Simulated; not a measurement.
## Lu$_{2}$Si$_{3}$P: single-point calculation

System: Lu$_{2}$Si$_{3}$P (P-6m2, 6 atoms in the cell).
Method: DFT, PBE, plane waves, PAW, no spin polarisation.

The structure was made by a generator, so it may or may not be a known phase. Some settings of this run were made unusual or wrong on purpose. Figures and captions count atoms from 1; the log counts them from 0 in places.

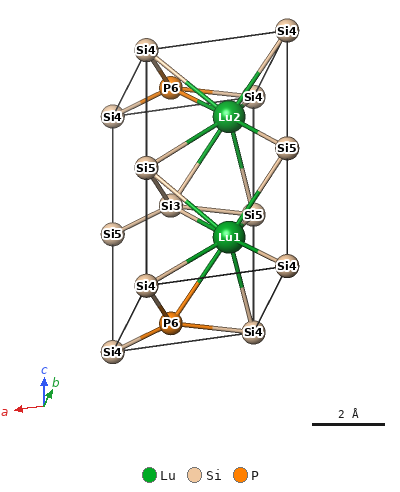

Fig. 1: The input geometry (ball-and-stick view of the cell of the calculation, seen at an oblique angle; atoms are numbered from 1 in the order of the input). An atom can appear more than once, as a periodic image. Near neighbours in the periodic cell (some may lie outside the picture): Lu has 3 P at 2.99 Å and 9 Si at 2.99 to 3.05 Å; Si has 6 Lu at 3.05 Å and 3 Si at 2.38 Å; Si has 6 Lu at 2.99 Å and 3 P at 2.38 Å; P has 6 Lu at 2.99 Å and 3 Si at 2.38 Å.

### The input
```yaml
crystal:
  lattice:
    - [4.1171636501, 3.0e-09, 0.0]
    - [-2.0585818276, 3.5655683111, 0.0]
    - [0.0, 0.0, 7.4473804566]
  atoms:
    - { symbol: Lu, position: [0.3333333333, 0.6666666667, 0.2442793771] }
    - { symbol: Lu, position: [0.3333333333, 0.6666666667, 0.7557206229] }
    - { symbol: Si, position: [0.6666666667, 0.3333333333, 0.5] }
    - { symbol: Si, position: [0.0, 0.0, 0.0] }
    - { symbol: Si, position: [0.0, 0.0, 0.5] }
    - { symbol: P, position: [0.6666666667, 0.3333333333, 0.0] }
basis:
  ecutwfc: 420
kpoints:
  mp_grid: { grid: [12, 12, 6] }
hamiltonian:
  xc: pbe
scf:
  occupations: { method: gaussian, width: 0.1 }
  mixing: { algorithm: anderson, beta: 0.005, ndim: 1 }
  max_iter: 80
output:
  forces: true
  eigenvalues: true
  stress: true
```

Launched with:
```bash
dft run input.yaml --threads 1 --pin off --max-ram 2560MiB --backend cpu --events-out ev --progress --plain --runs-dir out
```

### Log
```
Engine: dft, x86_64-unknown-linux-gnu
Pseudopotentials: kind: paw
Pseudopotential: Lu, paw, valence charge 25, recommended cutoff 420 eV (normal), Lu.paw
Pseudopotential: Si, paw, valence charge 4, recommended cutoff 420 eV (normal), Si.paw
Pseudopotential: P, paw, valence charge 5, recommended cutoff 420 eV (normal), P.paw
Functional definition: PBE
  parameter kappa = 0.804
  parameter beta = 0.06672455060314922
  exchange = pbe_x(kappa = kappa, mu = beta*pi^2/3)
  correlation = pbe_c(beta = beta)
Crystal: 6 atoms, lattice volume = 109.328 Å³
Basis set: ecut = 420 eV, 2101 PW (Γ), exchange–correlation on 60×60×100 points (8 copies of the dense FFT grid, shifted against one another)
Bands: 41, of which v1, the nominal top of the filled ones, is band 34 counted from 1 (33 counted from 0)
Symmetry: 12 space group operations
Space group: P-6m2 (ITA 187), of the structure as read, at distance tolerance 4.8e-5 Å
k-points: 76 of 864 (time reversal used)
Non-local potential: Lu, projectors of the file, l = 0: 3, l = 1: 2, l = 2: 2, l = 3: 3
Non-local potential: Si, projectors of the file, l = 0: 2, l = 1: 2, l = 2: 2
Non-local potential: P, projectors of the file, l = 0: 2, l = 1: 2, l = 2: 2
PAW form: soft (Blöchl's): semilocal exchange-correlation on the pseudo side does not see the compensation charge
PAW one-centre angular grid: Lu, 590 points (default); XC on 64 Gauss nodes
PAW one-centre angular grid: Si, 110 points (default); XC on 64 Gauss nodes
PAW one-centre angular grid: P, 110 points (default); XC on 64 Gauss nodes
Initial density: superposition of atomic densities (neutral atoms: chi_scale 0, normalization atom), corrected by the library's trained network
Initial wavefunctions: pseudopotential atomic-orbital guess
Functional: x = pbe(κ = 0.804, μ = 0.2195149727645171), c = pbe(β = 0.06672455060314922)
SCF iter   1: F=—  HF=-32130.628940 eV  |F-HF|=—  |Δ(HF+E_count)|=         —  Δρ=4.04e-3  dr2=1.15e-1  ethr=1.77e-3  ⟨swp⟩=9.3  Hψ=16683  notcnv=0
preconditioner: auto → Kerker (q_TF=auto, 2.514 Å⁻¹)  [metal: Δε(μ)=0.048 eV  Ē_g=11.650 eV  σ=0.100 eV  W_gap=0.26  n_scr=34 (ndim 1)  ℏωp=28.2 eV  f_vac=0.000  D(μ)=3.12/eV (n_scr^D=22)]
SCF iter   2: F=—  HF=-32130.627586 eV  |F-HF|=—  |Δ(HF+E_count)|=   1.35e-3  Δρ=4.04e-3  dr2=1.14e-1  ethr=1.72e-4  ⟨swp⟩=2.1  Hψ=5677  notcnv=0  defer=5
SCF iter   3: F=—  HF=-32130.627546 eV  |F-HF|=—  |Δ(HF+E_count)|=   3.99e-5  Δρ=4.03e-3  dr2=1.13e-1  ethr=1.70e-4  ⟨swp⟩=1.0  Hψ=2979  notcnv=0  defer=5
SCF iter   4: F=—  HF=-32130.627438 eV  |F-HF|=—  |Δ(HF+E_count)|=   1.08e-4  Δρ=4.02e-3  dr2=1.12e-1  ethr=1.69e-4  ⟨swp⟩=1.0  Hψ=2979  notcnv=0  defer=5
SCF iter   5: F=—  HF=-32130.627315 eV  |F-HF|=—  |Δ(HF+E_count)|=   1.22e-4  Δρ=4.00e-3  dr2=1.11e-1  ethr=1.67e-4  ⟨swp⟩=1.0  Hψ=2979  notcnv=0  defer=5
SCF iter   6: F=—  HF=-32130.627191 eV  |F-HF|=—  |Δ(HF+E_count)|=   1.24e-4  Δρ=3.98e-3  dr2=1.10e-1  ethr=1.66e-4  ⟨swp⟩=1.0  Hψ=2979  notcnv=0  defer=5
SCF iter   7: F=—  HF=-32130.627065 eV  |F-HF|=—  |Δ(HF+E_count)|=   1.27e-4  Δρ=3.97e-3  dr2=1.10e-1  ethr=1.65e-4  ⟨swp⟩=1.0  Hψ=2981  notcnv=0  defer=5
SCF iter   8: F=—  HF=-32130.626941 eV  |F-HF|=—  |Δ(HF+E_count)|=   1.23e-4  Δρ=3.95e-3  dr2=1.09e-1  ethr=1.63e-4  ⟨swp⟩=1.0  Hψ=2979  notcnv=0  defer=5
SCF iter   9: F=—  HF=-32130.626819 eV  |F-HF|=—  |Δ(HF+E_count)|=   1.22e-4  Δρ=3.93e-3  dr2=1.08e-1  ethr=1.62e-4  ⟨swp⟩=1.0  Hψ=2979  notcnv=0  defer=5
SCF iter  10: F=—  HF=-32130.626700 eV  |F-HF|=—  |Δ(HF+E_count)|=   1.20e-4  Δρ=3.92e-3  dr2=1.07e-1  ethr=1.61e-4  ⟨swp⟩=1.0  Hψ=2980  notcnv=0  defer=5
SCF iter  11: F=—  HF=-32130.626578 eV  |F-HF|=—  |Δ(HF+E_count)|=   1.22e-4  Δρ=3.90e-3  dr2=1.06e-1  ethr=1.59e-4  ⟨swp⟩=1.0  Hψ=2983  notcnv=0  defer=5
SCF iter  12: F=—  HF=-32130.626457 eV  |F-HF|=—  |Δ(HF+E_count)|=   1.21e-4  Δρ=3.88e-3  dr2=1.05e-1  ethr=1.58e-4  ⟨swp⟩=1.0  Hψ=2983  notcnv=0  defer=5
SCF iter  13: F=—  HF=-32130.626336 eV  |F-HF|=—  |Δ(HF+E_count)|=   1.21e-4  Δρ=3.87e-3  dr2=1.04e-1  ethr=1.57e-4  ⟨swp⟩=1.0  Hψ=2984  notcnv=0  defer=5
SCF iter  14: F=—  HF=-32130.626218 eV  |F-HF|=—  |Δ(HF+E_count)|=   1.18e-4  Δρ=3.85e-3  dr2=1.03e-1  ethr=1.56e-4  ⟨swp⟩=1.0  Hψ=2981  notcnv=0  defer=5
SCF iter  15: F=—  HF=-32130.626100 eV  |F-HF|=—  |Δ(HF+E_count)|=   1.18e-4  Δρ=3.83e-3  dr2=1.03e-1  ethr=1.54e-4  ⟨swp⟩=1.0  Hψ=2980  notcnv=0  defer=5
SCF iter  16: F=—  HF=-32130.625987 eV  |F-HF|=—  |Δ(HF+E_count)|=   1.14e-4  Δρ=3.82e-3  dr2=1.02e-1  ethr=1.53e-4  ⟨swp⟩=1.0  Hψ=2979  notcnv=0  defer=5
SCF iter  17: F=—  HF=-32130.625874 eV  |F-HF|=—  |Δ(HF+E_count)|=   1.13e-4  Δρ=3.80e-3  dr2=1.01e-1  ethr=1.52e-4  ⟨swp⟩=1.0  Hψ=2980  notcnv=0  defer=5
SCF iter  18: F=—  HF=-32130.625757 eV  |F-HF|=—  |Δ(HF+E_count)|=   1.17e-4  Δρ=3.79e-3  dr2=1.00e-1  ethr=1.51e-4  ⟨swp⟩=1.1  Hψ=2985  notcnv=0  defer=5
SCF iter  19: F=—  HF=-32130.625646 eV  |F-HF|=—  |Δ(HF+E_count)|=   1.11e-4  Δρ=3.77e-3  dr2=9.92e-2  ethr=1.49e-4  ⟨swp⟩=1.0  Hψ=2980  notcnv=0  defer=5
SCF iter  20: F=—  HF=-32130.625530 eV  |F-HF|=—  |Δ(HF+E_count)|=   1.16e-4  Δρ=3.75e-3  dr2=9.84e-2  ethr=1.48e-4  ⟨swp⟩=1.0  Hψ=2988  notcnv=0  defer=5
SCF iter  21: F=—  HF=-32130.625418 eV  |F-HF|=—  |Δ(HF+E_count)|=   1.12e-4  Δρ=3.74e-3  dr2=9.76e-2  ethr=1.47e-4  ⟨swp⟩=1.0  Hψ=2981  notcnv=0  defer=5
SCF iter  22: F=—  HF=-32130.625305 eV  |F-HF|=—  |Δ(HF+E_count)|=   1.12e-4  Δρ=3.72e-3  dr2=9.68e-2  ethr=1.46e-4  ⟨swp⟩=1.0  Hψ=2982  notcnv=0  defer=5
SCF iter  23: F=—  HF=-32130.625197 eV  |F-HF|=—  |Δ(HF+E_count)|=   1.08e-4  Δρ=3.71e-3  dr2=9.60e-2  ethr=1.45e-4  ⟨swp⟩=1.0  Hψ=2980  notcnv=0  defer=5
SCF iter  24: F=—  HF=-32130.625088 eV  |F-HF|=—  |Δ(HF+E_count)|=   1.10e-4  Δρ=3.69e-3  dr2=9.52e-2  ethr=1.43e-4  ⟨swp⟩=1.0  Hψ=2984  notcnv=0  defer=5
SCF iter  25: F=—  HF=-32130.624979 eV  |F-HF|=—  |Δ(HF+E_count)|=   1.08e-4  Δρ=3.67e-3  dr2=9.45e-2  ethr=1.42e-4  ⟨swp⟩=1.0  Hψ=2981  notcnv=0  defer=5
SCF iter  26: F=—  HF=-32130.624871 eV  |F-HF|=—  |Δ(HF+E_count)|=   1.08e-4  Δρ=3.66e-3  dr2=9.37e-2  ethr=1.41e-4  ⟨swp⟩=1.0  Hψ=2982  notcnv=0  defer=5
SCF iter  27: F=—  HF=-32130.624762 eV  |F-HF|=—  |Δ(HF+E_count)|=   1.09e-4  Δρ=3.64e-3  dr2=9.29e-2  ethr=1.40e-4  ⟨swp⟩=1.0  Hψ=2982  notcnv=0  defer=5
SCF iter  28: F=—  HF=-32130.624655 eV  |F-HF|=—  |Δ(HF+E_count)|=   1.07e-4  Δρ=3.63e-3  dr2=9.22e-2  ethr=1.39e-4  ⟨swp⟩=1.0  Hψ=2982  notcnv=0  defer=5
SCF iter  29: F=—  HF=-32130.624550 eV  |F-HF|=—  |Δ(HF+E_count)|=   1.05e-4  Δρ=3.61e-3  dr2=9.14e-2  ethr=1.38e-4  ⟨swp⟩=1.0  Hψ=2981  notcnv=0  defer=5
SCF iter  30: F=—  HF=-32130.624447 eV  |F-HF|=—  |Δ(HF+E_count)|=   1.03e-4  Δρ=3.60e-3  dr2=9.07e-2  ethr=1.36e-4  ⟨swp⟩=1.0  Hψ=2980  notcnv=0  defer=5
SCF iter  31: F=—  HF=-32130.624357 eV  |F-HF|=—  |Δ(HF+E_count)|=   8.98e-5  Δρ=3.58e-3  dr2=8.98e-2  ethr=1.49e-6  ⟨swp⟩=7.2  Hψ=12063  notcnv=0
Mixer restart at iter 31: flushing history
iteration 31: the SCF's residuals had fallen too slowly under its mixing. It goes on by minimising its free energy, and can end on another state than longer mixing would; under `scf.algorithm: density_mixing` no SCF does so, but by `scf.convergence.dm_fallback`
SCF iter  32: F=—  HF=-32130.615758 eV  |F-HF|=—  |Δ(HF+E_count)|=   8.60e-3  Δρ=2.59e-3  dr2=1.56e-2  ethr=1.49e-6  ⟨swp⟩=10.5  Hψ=36625  notcnv=0
SCF iter  33: F=—  HF=-32130.611133 eV  |F-HF|=—  |Δ(HF+E_count)|=   4.62e-3  Δρ=3.57e-4  dr2=5.68e-4  ethr=1.49e-6  ⟨swp⟩=9.8  Hψ=25252  notcnv=0
SCF iter  34: F=—  HF=-32130.611034 eV  |F-HF|=—  |Δ(HF+E_count)|=   9.92e-5  Δρ=5.89e-5  dr2=4.67e-6  ethr=8.48e-7  ⟨swp⟩=5.9  Hψ=18078  notcnv=0
SCF iter  35: F=—  HF=-32130.611032 eV  |F-HF|=—  |Δ(HF+E_count)|=   1.72e-6  Δρ=1.58e-5  dr2=4.02e-7  ethr=6.97e-9  ⟨swp⟩=5.6  Hψ=14070  notcnv=0
SCF iter  36: F=-32130.611032 eV  HF=-32130.611032 eV  |F-HF|=1.82e-8  |Δ(HF+E_count)|=   1.27e-7  Δρ=3.77e-6  dr2=1.95e-8  ethr=1.49e-10  ⟨swp⟩=6.4  Hψ=18231  notcnv=0
SCF iter  37: F=-32130.611032 eV  HF=-32130.611032 eV  |F-HF|=1.82e-8  |Δ(HF+E_count)|=  3.64e-12  Δρ=3.77e-6  dr2=1.95e-8  ethr=2.91e-11  ⟨swp⟩=4.1  Hψ=17980  notcnv=0
SCF 1 converged in 37 iterations: F = -32130.611032 eV  dr2 = 1.95e-8
  greatest PAW one-centre occupation: 0.998 electrons in one spin orbital (limit 2), on the Lu atom at site 0 (counted from 0), in its partial waves of l = 0
```

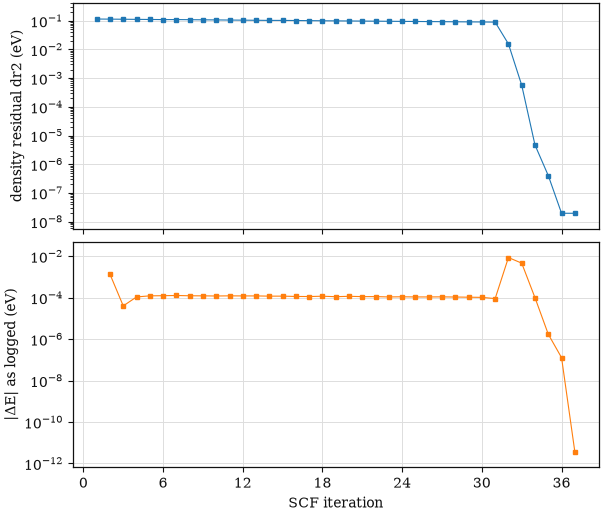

Fig. 2: Convergence of the self-consistent field: density residual dr2 and size of the energy change against the SCF iteration. The residual lingers near 0.1 from about step 1 to 31 before it falls again.

```
SCF converged after 37 iterations
Free energy (F): -32130.611032 eV
Harris-Foulkes:  -32130.611032 eV  (|F-HF|=1.82e-8)
Internal energy: -32130.593069 eV  (E = F + TS)
E sigma→0 (E₀):  -32130.602050 eV
Entropy (-TS):   -0.017963 eV (-2.994 meV/atom)
Fermi energy:    13.300071 eV
--- Per-component energies (eV) ---
  E_band       = 70.248308
  E_kinetic    = 1036.312314
  E_local      = -14925.065009  (includes V_loc(G=0)·N_el)
  E_nonlocal   = 1260.600088
  E_hartree    = 6364.516291
  E_xc         = -668.991367
  E_vxc        = -725.119390  (∫ρ·V_xc dr)
  E_paw        = -16853.354594  (= ΣΔE_a)
  E_vpaw       = 694.497452  (= ΣTr[D̂ρ^β])
  E_aug_tail   = 0.000108  (compensation charges beyond the density's cutoff)
  E_ewald      = -8344.610902
  E_smearing   = -0.017963  (= −TS)
  E_closure    = 0.000000  (closes the sum)
  Σ components = -32130.611032   (vs F -32130.611032, Δ=0.00e0)
--- Forces (eV/Å), atoms counted from 1 ---
  atom   1  Lu    -0.00000000     0.00000000     0.00872941
  atom   2  Lu     0.00000000     0.00000000    -0.00872941
  atom   3  Si    -0.00000000    -0.00000000    -0.00000000
  atom   4  Si     0.00000000     0.00000000     0.00000000
  atom   5  Si     0.00000000     0.00000000     0.00000000
  atom   6  P     -0.00000000    -0.00000000    -0.00000000
  max |Σ_I F_I| component: 3.31e-16 eV/Å
--- Stress (GPa, compression-positive) ---
       -0.035066       0.000000       0.000000
        0.000000      -0.035066      -0.000000
        0.000000      -0.000000       0.016706
  P = ⅓ Tr σ = -0.0178 GPa (-0.178 kbar)
--- Band table (eV; the first three rows and the last of 76) ---
  k-point 0: bands = ["-43.1583", "-43.1545", "-13.9353", "-13.8599", "-13.8599", "-13.8434", "-13.8434", "-13.7733", "-0.1651", "1.8006", "6.4155", "7.9227", "7.9227", "7.9494", "8.0002", "8.0230", "8.0230", "8.0235", "8.0373", "8.0373", "8.0383", "8.0557", "8.0563", "8.0706", "8.0706", "8.8935", "8.8935", "10.0940", "10.5409", "10.5409", "11.2018", "11.7767", "11.7767", "12.0560", "12.5166", "13.8410", "13.8410", "13.9135", "13.9135", "14.9663", "16.3163"]
  k-point 1: bands = ["-43.1581", "-43.1547", "-13.9252", "-13.8588", "-13.8588", "-13.8444", "-13.8444", "-13.7838", "-0.1346", "1.7249", "6.6317", "7.9256", "7.9256", "7.9521", "7.9972", "8.0179", "8.0248", "8.0248", "8.0299", "8.0299", "8.0455", "8.0557", "8.0562", "8.0670", "8.0670", "8.9297", "8.9297", "9.9982", "10.4571", "10.4571", "10.5496", "11.8477", "11.8477", "12.4326", "12.7426", "13.6304", "13.6304", "14.0790", "14.0790", "15.1290", "16.7032"]
  k-point 2: bands = ["-43.1575", "-43.1553", "-13.8984", "-13.8561", "-13.8561", "-13.8471", "-13.8471", "-13.8115", "-0.0678", "1.5734", "7.2033", "7.9325", "7.9325", "7.9560", "7.9871", "8.0019", "8.0115", "8.0115", "8.0334", "8.0334", "8.0558", "8.0561", "8.0579", "8.0579", "8.0773", "9.0102", "9.0102", "9.2243", "10.2886", "10.2886", "10.2887", "12.0593", "12.0593", "12.2835", "13.1213", "13.1213", "13.6640", "14.6738", "14.6738", "15.4193", "16.0185"]
  k-point 75: bands = ["-43.1552", "-43.1540", "-13.9090", "-13.9080", "-13.9027", "-13.9024", "-13.8525", "-13.8191", "1.6752", "3.9427", "4.3197", "4.3289", "6.6224", "7.3857", "8.0325", "8.0340", "8.0363", "8.0401", "8.0428", "8.0442", "8.0462", "8.0515", "8.0522", "8.0534", "8.0545", "8.0560", "8.0576", "8.0623", "9.7662", "10.6972", "10.7917", "10.8466", "14.5768", "14.9889", "15.0073", "15.0222", "15.2176", "15.6580", "15.8115", "15.8730", "16.9067"]
```

### Outcome

```json
{"quantity": "outcome", "value": "converged"}
{"quantity": "space group (tolerance 0.01 Å)", "value": "P-6m2 (187)"}
{"quantity": "electrons treated", "value": "67"}
{"quantity": "free energy", "value": "−32130.6110 eV"}
{"quantity": "Fermi energy", "value": "13.300 eV"}
{"quantity": "gap on the k-point mesh", "value": "none (metallic)"}
{"quantity": "pressure", "value": "−0.02 GPa"}
{"quantity": "largest force (length of the vector)", "value": "0.009 eV/Å"}
{"quantity": "hardware", "value": "1 thread of Intel Xeon (Granite Rapids), 12 GiB of memory available, shared host"}
{"quantity": "wall time", "value": "92 s"}
{"quantity": "peak memory", "value": "0.99 GiB"}
```

The input was spoiled on purpose: mixing far too weak (`scf.mixing`). The run converged; whether the setting changed the result can't be told without a sound run beside it.
